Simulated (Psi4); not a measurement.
# HCl (hydrogen chloride), step by step

Wanted: a structure relaxation (singlet HCl, TPSS/6-31G*), then a single-point energy (doublet HCl+, UTPSS/6-31G*), then a structure relaxation (doublet HCl+, UTPSS/6-31G*), then the energy (singlet HCl, TPSS/6-31G*) of ClH. 

Program for the calculation: Psi4 1.11.

**Measured values to compare with.**

NIST CCCBDB quotes, for the gas: adiabatic ionisation energy 12.74 eV.

How close the calculation comes is told below.

## 1. The structure to begin with

The species is HCl (2 atoms), meant as a singlet with charge 0. As SMILES, `Cl`. All atoms were displaced at random from a relaxed shape. The run starts from this shape.

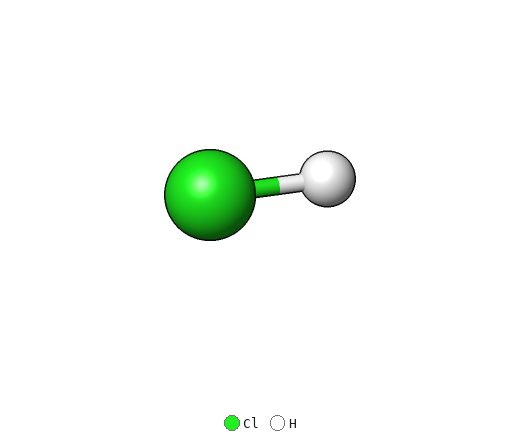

The structure, seen from a chosen angle (chlorine green, hydrogen white).

## 2. A structure relaxation at TPSS/6-31G(d) (density fitting, Cartesian functions) (run 1)

Contents of job.dat:

```
memory 1600 MB

molecule m {
  0 1
  Cl     0.494035    -0.175102     0.228587
  H     -0.605778     0.255426    -0.295465
}

set {
  basis 6-31G*
}

e_tot, wfn = opt("tpss", return_wfn=True)
```

Launch:

```
$ psi4 job.dat job.out -n 1
```

job.out:

```text
[...]
  Running in c2v symmetry.
[...]
  Nuclear repulsion =    6.962212645178078
[...]
  Multiplicity = 1
[...]
  Nalpha       = 9
  Nbeta        = 9
[...]
    Number of basis functions: 21
[...]
   @DF-RKS iter   1:  -460.77279949171765   -5.01265e-02   1.59175e-02 ADIIS/DIIS
[...]
   @DF-RKS iter   6:  -460.79879536479780    1.70530e-13   2.06840e-09 DIIS
[...]
    Orbital Energies [Eh]
    ---------------------
    Doubly Occupied:
       1A1  -101.014285     2A1    -9.253898     3A1    -7.035860
       1B1    -7.023611     1B2    -7.023611     4A1    -0.788452
       5A1    -0.437785     2B1    -0.292638     2B2    -0.292638
[...]
  @DF-RKS Final Energy:  -460.79879536479780
   => Energetics <=
    Nuclear Repulsion Energy =              6.9709749054642423
    One-Electron Energy =                -649.7473344190506168
    Two-Electron Energy =                 210.5867532109332672
    DFT Exchange-Correlation Energy =     -28.6091890621446687
    Empirical Dispersion Energy =           0.0000000000000000
    VV10 Nonlocal Energy =                  0.0000000000000000
    Total Energy =                       -460.7987953647977974
[...]
 Multipole Moments:
 ------------------------------------------------------------------------------------
     Multipole            Electronic (a.u.)      Nuclear  (a.u.)        Total (a.u.)
 ------------------------------------------------------------------------------------
 L = 1.  Multiply by 2.5417464519 to convert [e a0] to [Debye]
 Dipole X            :          0.0000000            0.0000000            0.0000000
 Dipole Y            :          0.0000000           -0.0000000           -0.0000000
 Dipole Z            :          0.6310080           -1.2090036           -0.5779956
 Magnitude           :                                                    0.5779956
[...]
  -Total Gradient:
     Atom            X                  Y                   Z
    ------   -----------------  -----------------  -----------------
       1        0.000000000000    -0.000000000000    -0.000028917730
       2        0.000000000000     0.000000000000     0.000021774614
[...]
    Final optimized geometry and variables:
    Molecular point group: c2v
    Full point group: C_inf_v
    Geometry (in Angstrom), charge = 0, multiplicity = 1:
    CL           0.000000000000     0.000000000000     0.036151025394
    H           -0.000000000000    -0.000000000000    -1.254344594428
    Psi4 run time: 0:00:10.33
```

Standard output:

```text
Optimizer: Optimization complete!
```

Wall time 12 s (1 thread of Intel Xeon Platinum 8259CL at 2.50GHz (Skylake/Cascade Lake), shared host); peak memory 0.28 GiB.

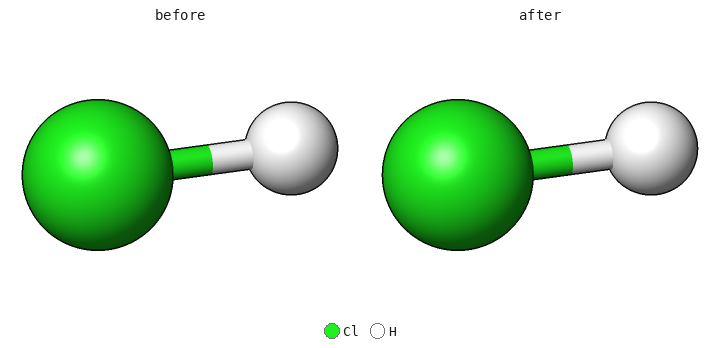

Before and after, at one scale.

After the run. Bond lengths: Cl1–H2 1.290 Å.

## 3. The doublet cation: the energy at UTPSS/6-31G(d) (density fitting, Cartesian functions) (run 2)

Contents of input.inp:

```
memory 1600 mb

molecule m {
  1 2
  Cl     0.493996    -0.175087     0.228569
  H     -0.604434     0.254900    -0.294825
}

set reference uks

E = energy("tpss/6-31G*")
print_variables()
```

Launch:

```
$ psi4 -n 1 input.inp input.out
```

input.out:

```text
[...]
  Running in c2v symmetry.
[...]
  Nuclear repulsion =    6.970975701763114
[...]
  Multiplicity = 2
[...]
  Nalpha       = 9
  Nbeta        = 8
[...]
    Number of basis functions: 21
[...]
   @DF-UKS iter   1:  -460.32473428449794    3.98704e-01   8.04606e-03 ADIIS/DIIS
[...]
   @DF-UKS iter   8:  -460.33354043314677   -1.65238e-09   2.50119e-07 DIIS
[...]
   @S^2 Observed:                7.528427075E-01
[...]
    Orbital Energies [Eh]
    ---------------------
    Alpha Occupied:
       1A1  -101.465057     2A1    -9.699060     1B1    -7.488185
       3A1    -7.474395     1B2    -7.461816     4A1    -1.208295
       5A1    -0.814909     2B1    -0.737211     2B2    -0.675582
    Alpha Virtual:
       6A1    -0.332455     7A1     0.023989     3B1     0.083802
       8A1     0.084369     3B2     0.113770     4B1     0.336123
       9A1     0.343741     1A2     0.369229    10A1     0.379123
       4B2     0.387814    11A1     0.768455    12A1     3.760783
    Beta Occupied:
[...]
  @DF-UKS Final Energy:  -460.33354043314677
   => Energetics <=
    Nuclear Repulsion Energy =              6.9709757017631135
    One-Electron Energy =                -642.1697540452307749
    Two-Electron Energy =                 203.1446163655501778
    DFT Exchange-Correlation Energy =     -28.2793784552292600
    Empirical Dispersion Energy =           0.0000000000000000
    VV10 Nonlocal Energy =                  0.0000000000000000
    Total Energy =                       -460.3335404331467657
[...]
 Multipole Moments:
 ------------------------------------------------------------------------------------
     Multipole            Electronic (a.u.)      Nuclear  (a.u.)        Total (a.u.)
 ------------------------------------------------------------------------------------
 L = 1.  Multiply by 2.5417464519 to convert [e a0] to [Debye]
 Dipole X            :          0.0000000           -0.0000000           -0.0000000
 Dipole Y            :          0.0000000            0.0000000            0.0000000
 Dipole Z            :          0.4608269           -1.2090035           -0.7481766
 Magnitude           :                                                    0.7481766
[...]
```

Wall time 9 s (1 thread of Intel Xeon Platinum 8259CL at 2.50GHz (Skylake/Cascade Lake), shared host); peak memory 0.26 GiB.

## 4. The doublet cation: a structure relaxation at UTPSS/6-31G(d) (density fitting, Cartesian functions) (run 3)

Contents of input.in:

```
memory 1600 mb

molecule {
  1 2
  Cl     0.493996    -0.175087     0.228569
  H     -0.604434     0.254900    -0.294825
  units angstrom
  symmetry c1
}

set globals {
  reference uks
}

result = optimize("tpss/6-31G*")
print_variables()
```

Launch:

```
$ psi4 -n 1 input.in input.out
```

input.out:

```text
[...]
  Running in c1 symmetry.
[...]
  Nuclear repulsion =    6.970975701763114
[...]
  Multiplicity = 2
[...]
  Nalpha       = 9
  Nbeta        = 8
[...]
    Number of basis functions: 21
[...]
   @DF-UKS iter   1:  -460.32473428490687    3.98704e-01   5.09742e-03 DIIS/ADIIS
[...]
   @DF-UKS iter   6:  -460.33413977309516   -6.25278e-13   7.16706e-09 DIIS
[...]
   @S^2 Observed:                7.528764446E-01
[...]
    Orbital Energies [Eh]
    ---------------------
    Alpha Occupied:
       1A   -101.464327     2A     -9.697685     3A     -7.486863
       4A     -7.473098     5A     -7.460521     6A     -1.202403
       7A     -0.808746     8A     -0.735225     9A     -0.673624
    Alpha Virtual:
      10A     -0.344275    11A      0.030833    12A      0.084705
      13A      0.088892    14A      0.114683    15A      0.339361
      16A      0.342501    17A      0.371252    18A      0.379868
      19A      0.391047    20A      0.737243    21A      3.760327
    Beta Occupied:
[...]
  @DF-UKS Final Energy:  -460.33413977309516
   => Energetics <=
    Nuclear Repulsion Energy =              6.7903956604664497
    One-Electron Energy =                -641.8592771801513663
    Two-Electron Energy =                 203.0033776580783638
    DFT Exchange-Correlation Energy =     -28.2686359114885519
    Empirical Dispersion Energy =           0.0000000000000000
    VV10 Nonlocal Energy =                  0.0000000000000000
    Total Energy =                       -460.3341397730951599
[...]
 Multipole Moments:
 ------------------------------------------------------------------------------------
     Multipole            Electronic (a.u.)      Nuclear  (a.u.)        Total (a.u.)
 ------------------------------------------------------------------------------------
 L = 1.  Multiply by 2.5417464519 to convert [e a0] to [Debye]
 Dipole X            :          0.0000000           -0.0000000            0.0000000
 Dipole Y            :         -0.0000000            0.0000000           -0.0000000
 Dipole Z            :          0.4632580           -1.2411551           -0.7778970
 Magnitude           :                                                    0.7778970
[...]
  -Total Gradient:
     Atom            X                  Y                   Z
    ------   -----------------  -----------------  -----------------
       1       -0.000000000000     0.000000000000    -0.000083112588
       2       -0.000000000000     0.000000000000     0.000114983767
[...]
    Final optimized geometry and variables:
    Molecular point group: c1
    Full point group: C_inf_v
    Geometry (in Angstrom), charge = 1, multiplicity = 2:
    CL           0.000000000000    -0.000000000000     0.037112401608
    H           -0.000000000000     0.000000000000    -1.287701796446
  Variable Map:
  ----------------------------------------------------------------------------
  "CURRENT ENERGY"              =>    -460.334139773095
  "CURRENT REFERENCE ENERGY"    =>    -460.334139773095
  "DD SOLVATION ENERGY"         =>       0.000000000000
  "DFT FUNCTIONAL TOTAL ENERGY" =>    -460.334139773095
  "DFT TOTAL ENERGY"            =>    -460.334139773095
  "DFT VV10 ENERGY"             =>       0.000000000000
[...]
```

The script printed:

```text
Optimizer: Optimization complete!
```

Run time: 21 s. Hardware: 1 thread of Intel Xeon Platinum 8259CL at 2.50GHz (Skylake/Cascade Lake), shared host; peak memory 0.28 GiB.

Step by step:

```tsv
step	energy from the first frame kept (eV)	largest force (eV/Å)
0	0.0000	0.9770
1	-0.0163	0.0532
2	-0.0163	0.0059
```

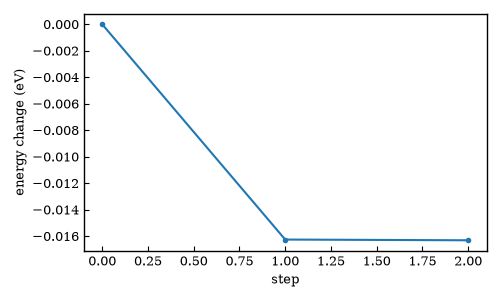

Energy along the run.

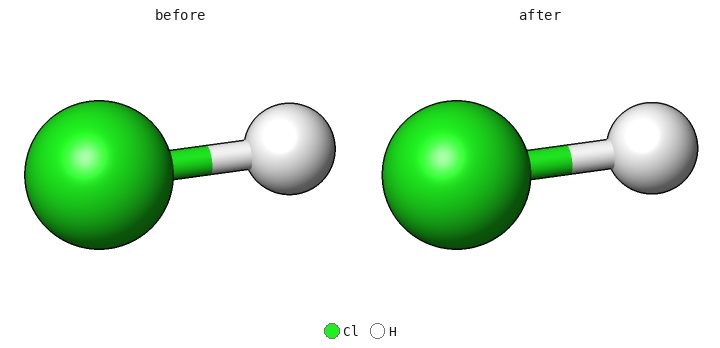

Before and after, at one scale.

After the run. Bond lengths: Cl1–H2 1.325 Å.

## 5. The energy at TPSS/6-31G(d) (density fitting, Cartesian functions) (run 4)

Contents of input.in:

```
memory 1600 mb

molecule {
  0 1
  Cl     0.494814    -0.175407     0.228959
  H     -0.632827     0.266015    -0.308354
}

set {
  basis 6-31G*
}

E, wfn = energy('tpss', return_wfn=True)
```

Launch:

```
$ psi4 -i input.in -o input.out -n 1
```

input.out:

```text
[...]
  Running in c2v symmetry.
[...]
  Nuclear repulsion =    6.790395258937555
[...]
  Multiplicity = 1
[...]
  Nalpha       = 9
  Nbeta        = 9
[...]
    Number of basis functions: 21
[...]
   @DF-RKS iter   1:  -460.77131542372740   -6.39231e-02   1.60655e-02 DIIS/ADIIS
[...]
   @DF-RKS iter   7:  -460.79817375470577   -2.56819e-10   7.36319e-08 DIIS
[...]
    Orbital Energies [Eh]
    ---------------------
    Doubly Occupied:
       1A1  -101.015965     2A1    -9.254735     3A1    -7.036883
       1B1    -7.024485     1B2    -7.024485     4A1    -0.783441
       5A1    -0.434216     2B1    -0.292038     2B2    -0.292038
[...]
  @DF-RKS Final Energy:  -460.79817375470577
   => Energetics <=
    Nuclear Repulsion Energy =              6.7903952589375551
    One-Electron Energy =                -649.4018468165313607
    Two-Electron Energy =                 210.4108903653331311
    DFT Exchange-Correlation Energy =     -28.5976125624450930
    Empirical Dispersion Energy =           0.0000000000000000
    VV10 Nonlocal Energy =                  0.0000000000000000
    Total Energy =                       -460.7981737547057719
[...]
 Multipole Moments:
 ------------------------------------------------------------------------------------
     Multipole            Electronic (a.u.)      Nuclear  (a.u.)        Total (a.u.)
 ------------------------------------------------------------------------------------
 L = 1.  Multiply by 2.5417464519 to convert [e a0] to [Debye]
 Dipole X            :          0.0000000            0.0000000            0.0000000
 Dipole Y            :          0.0000000           -0.0000000           -0.0000000
 Dipole Z            :          0.6575189           -1.2411551           -0.5836362
 Magnitude           :                                                    0.5836362
[...]
```

Run time: 6 s. Hardware: 1 thread of Intel Xeon Platinum 8259CL at 2.50GHz (Skylake/Cascade Lake), shared host; peak memory 0.26 GiB.

## 6. Summary of results

| quantity | value |
| --- | --- |
| run 1, TPSS/6-31G*: total energy at the end | -460.79880 Eh |
| run 1, TPSS/6-31G*: dipole moment | 1.47 D |
| run 1, TPSS/6-31G*: HOMO energy | -7.96 eV |
| run 1, TPSS/6-31G*: LUMO energy | -0.27 eV |
| run 1, TPSS/6-31G*: HOMO–LUMO gap | 7.69 eV |
| run 1, TPSS/6-31G*: bond length | 1.290 Å |
| doublet cation, run 2: total energy | -460.33354 Eh |
| doublet cation, run 2: HOMO energy (highest over α and β) | -17.92 eV |
| doublet cation, run 2: LUMO energy (lowest over α and β) | -17.24 eV |
| doublet cation, run 2: ⟨S²⟩ | 0.753 |
| doublet cation, run 3: total energy at the end | -460.33414 Eh |
| doublet cation, run 3: HOMO energy (highest over α and β) | -17.87 eV |
| doublet cation, run 3: LUMO energy (lowest over α and β) | -17.19 eV |
| doublet cation, run 3: bond length | 1.325 Å |
| doublet cation, run 3: ⟨S²⟩ | 0.753 |
| run 4, TPSS/6-31G*: total energy | -460.79817 Eh |
| run 4, TPSS/6-31G*: dipole moment | 1.48 D |
| run 4, TPSS/6-31G*: HOMO energy | -7.95 eV |
| run 4, TPSS/6-31G*: LUMO energy | -0.61 eV |
| run 4, TPSS/6-31G*: HOMO–LUMO gap | 7.34 eV |
| adiabatic ionisation energy (to the doublet cation, no zero-point term) | 12.644 eV |

The adiabatic ionisation energy (to the doublet cation, no zero-point term) is 12.64 eV (1220 kJ/mol). The measured adiabatic value is 12.74 eV (NIST CCCBDB), which includes the change in zero-point energy. The optimisation (run 1, TPSS/6-31G*) took 2 steps and changed the energy by -0.000 eV. The optimisation (doublet cation, run 3) took 3 steps and changed the energy by -0.016 eV.
